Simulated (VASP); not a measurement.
# Where the states of SrO lie

SrO (space group Fm3̄m, No. 225), a = 5.160 Å. A PBE-D3(BJ) calculation by VASP (11 × 11 × 11 k-points). The cell was relaxed with PBE-D3(BJ). Zero is the top of the valence band.

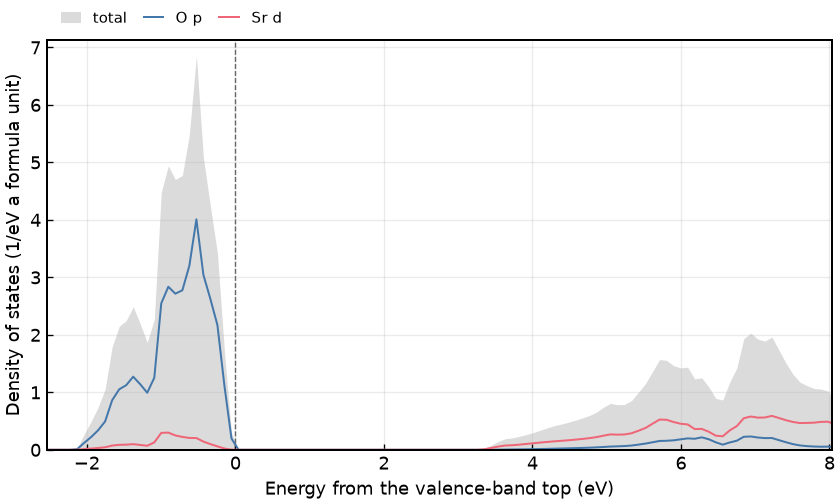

Between 0 and 3.31 eV the mesh has no states: that is the gap. A run along a band path gives 3.27 eV. The filled states reach without a break from zero down to about −2.0 eV and hold 6 electrons a formula unit; taken together they are mostly O p (about 55 %). The run's other 10 electrons a formula unit lie deeper. PBE as a rule gives too small a gap, so the measured one is probably larger. The curves by orbital and the shares of the total count only what lies inside spheres round the atoms; the rest lies between them.

The run (VASP, SCF and DOS, PBE+D3(BJ), SrO, 2 atoms, k-mesh 11×11×11, cutoff 520 eV) took 19 s on 2 MPI ranks of AMD EPYC 7R43 (Zen 3), shared host.
